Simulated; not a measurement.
# Energy of CsSnI$_{3}$ along a strain of the cell

System: CsSnI$_{3}$ (5 atoms in the cell).
Method: Kohn-Sham DFT of a periodic cell, PBE, built-in PAW, no spin polarisation.

The 7 runs differ only in the geometry, by a strain of the cell at fixed fractional positions. Against run 4, the strain is εzz = η. The structure derives from an entry of the Crystallography Open Database.

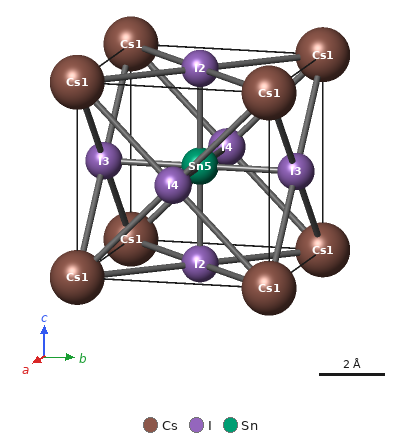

Figure 1. The structure of run 4 (ball-and-stick view of the cell of the calculation, seen slightly off an axis; atoms are numbered from 1 in the order of the input). An atom can appear more than once, as a periodic image.

## Input of run 4
```yaml
crystal:
  lattice:
    - [6.2057, 0.0, 0.0]
    - [0.0, 6.2057, 0.0]
    - [0.0, 0.0, 6.2057]
  atoms:
    - { symbol: Cs, position: [0.0, 0.0, 0.0] }
    - { symbol: I, position: [0.5, 0.5, 0.0] }
    - { symbol: I, position: [0.5, 0.0, 0.5] }
    - { symbol: I, position: [0.0, 0.5, 0.5] }
    - { symbol: Sn, position: [0.5, 0.5, 0.5] }
hamiltonian:
  xc: pbe
  pseudopotentials: { kind: paw }
kpoints:
  mp_grid: { grid: [4, 4, 4] }
scf:
  occupations: { method: fermi_dirac, width: 0.05 }
output:
  forces: true
  stress: true
  eigenvalues: true
```

Command:
```bash
dft run input.yaml --threads 2 --pin off --max-ram 5632MiB --backend cpu --events-out ev --progress --plain --runs-dir out
```

Lattice vectors (Å) and fractional positions of run 4:
```
   6.205700    0.000000    0.000000
   0.000000    6.205700    0.000000
   0.000000    0.000000    6.205700
Cs  0.000000  0.000000  0.000000
I   0.500000  0.500000  0.000000
I   0.500000  0.000000  0.500000
I   0.000000  0.500000  0.500000
Sn  0.500000  0.500000  0.500000
```

Run 6 differs from it as follows:
```diff
-    - [0.0, 0.0, 6.2057]
+    - [0.0, 0.0, 6.329814]
```

## Results, with one run withheld

```csv
run,strain parameter η (%),"free energy per atom, from the lowest run given (meV)",pressure (GPa),gap on the mesh (eV)
1,−4.0000,23.28,1.67,0.00
2,−2.0000,9.36,1.21,0.16
3,−1.0000,4.84,1.00,0.24
4,0.0000,1.76,0.80,0.31
5,1.0000,0.00,0.62,0.31
6,2.0000,?,?,?
7,4.0000,1.28,0.18,0.31
```

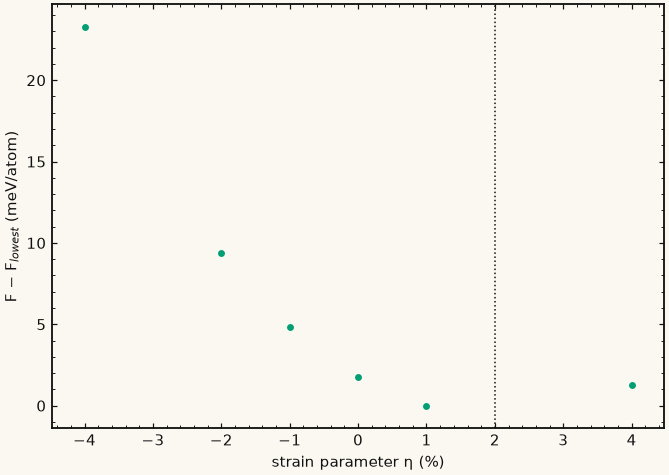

Figure 2. Free energy per atom of the runs given; the dotted line marks run 6.

What should run 6 give?

A cubic polynomial in the coordinate, fitted to the 6 runs given, misses them by under 0.01 meV per atom. With x = η + 0.3333, it reads F = 2.6341 − 2.8425 x + 0.67948 x² − 0.022069 x³ (meV per atom). At run 6 it gives −0.58 meV per atom, and the run itself gives −0.58. The fit has its minimum at η = 2.0306 %. The gap on the mesh lies between 0.00 eV (run 1) and 0.31 eV (run 6); run 6 has 0.31 eV. These are gaps of this functional on this mesh, which can miss the band edges; they aren't the measured gap.

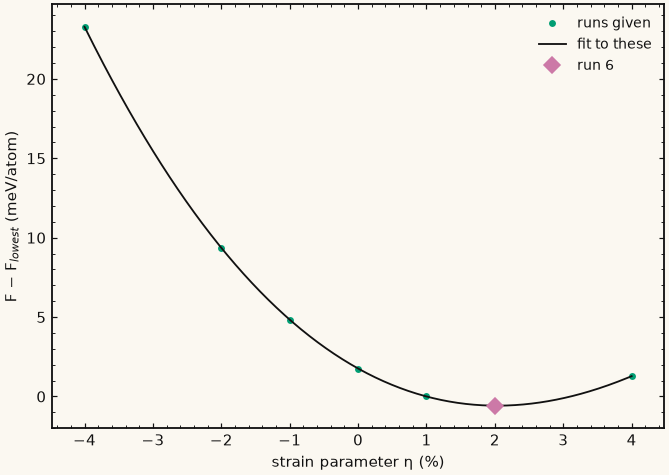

Figure 3. The fit and the withheld run.

## Output, shortened to warnings, some set-up lines, iterations and results (run 6)
```
Basis set: ecut = 420 eV, 4769 PW (Γ), exchange–correlation on 90×90×90 points (8 copies of the dense FFT grid, shifted against one another)
Symmetry: 16 space group operations
k-points: 18 of 64
Initial density: superposition of atomic densities (neutral atoms: chi_scale 0, normalization atom), corrected by the library's trained network
[...]
SCF iter   1: F=—  HF=-34238.411993 eV  |F-HF|=—  |Δ(HF+E_count)|=         —  Δρ=8.02e-4  dr2=1.52e-3  ethr=1.77e-3  ⟨swp⟩=11.3  Hψ=3881  notcnv=0  defer=7
SCF iter   2: F=—  HF=-34238.411288 eV  |F-HF|=—  |Δ(HF+E_count)|=   7.05e-4  Δρ=5.63e-4  dr2=7.12e-4  ethr=2.06e-6  ⟨swp⟩=3.0  Hψ=1900  notcnv=0  defer=22
SCF iter   3: F=—  HF=-34238.411445 eV  |F-HF|=—  |Δ(HF+E_count)|=   1.57e-4  Δρ=2.37e-4  dr2=1.67e-4  ethr=9.62e-7  ⟨swp⟩=3.0  Hψ=1493  notcnv=0  defer=8
SCF iter   4: F=—  HF=-34238.411607 eV  |F-HF|=—  |Δ(HF+E_count)|=   1.62e-4  Δρ=8.91e-5  dr2=1.59e-5  ethr=2.26e-7  ⟨swp⟩=2.0  Hψ=1451  notcnv=0  defer=8
SCF iter   5: F=—  HF=-34238.411569 eV  |F-HF|=—  |Δ(HF+E_count)|=   3.77e-5  Δρ=1.12e-5  dr2=6.22e-7  ethr=2.14e-8  ⟨swp⟩=2.0  Hψ=1445  notcnv=0  defer=8
SCF iter   6: F=-34238.411569 eV  HF=-34238.411569 eV  |F-HF|=1.09e-7  |Δ(HF+E_count)|=   5.82e-8  Δρ=7.52e-6  dr2=9.66e-8  ethr=1.35e-10  ⟨swp⟩=11.0  Hψ=3880  notcnv=0
SCF 1 converged in 6 iterations: F = -34238.411569 eV  dr2 = 9.66e-8
SCF converged after 6 iterations
Free energy (F): -34238.411569 eV
Harris-Foulkes:  -34238.411569 eV  (|F-HF|=1.09e-7)
Internal energy: -34238.410908 eV  (E = F + TS)
E sigma→0 (E₀):  -34238.411239 eV
Entropy (-TS):   -0.000661 eV (-0.132 meV/atom)
Fermi energy:    5.172449 eV
--- Per-component energies (eV) ---
  E_band       = -1436.298652
  E_kinetic    = 892.240815
  E_local      = -8883.053339  (includes V_loc(G=0)·N_el)
  E_nonlocal   = -274.976831
  E_hartree    = 4528.390858
  E_xc         = -941.443664
  E_vxc        = -608.068306  (∫ρ·V_xc dr)
  E_paw        = -23647.794961  (= ΣΔE_a)
  E_vpaw       = -1619.249909  (= ΣTr[D̂ρ^β])
  E_aug_tail   = -0.000049  (compensation charges beyond the density's cutoff)
  E_ewald      = -5911.773737
  E_smearing   = -0.000661  (= −TS)
  E_closure    = 0.000000  (closes the sum)
  Σ components = -34238.411569   (vs F -34238.411569, Δ=0.00e0)
--- Forces (eV/Å), atoms counted from 1 ---
  atom   1  Cs    -0.00000000     0.00000000     0.00000000
  atom   2  I      0.00000000    -0.00000000    -0.00000000
  atom   3  I      0.00000000    -0.00000000    -0.00000000
  atom   4  I      0.00000000     0.00000000     0.00000000
  atom   5  Sn     0.00000000    -0.00000000    -0.00000000
  max |Σ_I F_I| component: 1.46e-28 eV/Å
--- Stress (GPa, compression-positive) ---
        0.682811       0.000000       0.000000
        0.000000       0.682811       0.000000
        0.000000       0.000000       0.012618
  P = ⅓ Tr σ = 0.4594 GPa (4.594 kbar)
```

Cost: 7 timed runs behind this (PBE single point; inputs of 5 atoms) needed 4.2 to 7.4 s of wall time each (median 6.7 s), on 2 threads of Arm Neoverse V1. The hosts were shared, so the times are rough. The program was a development build.
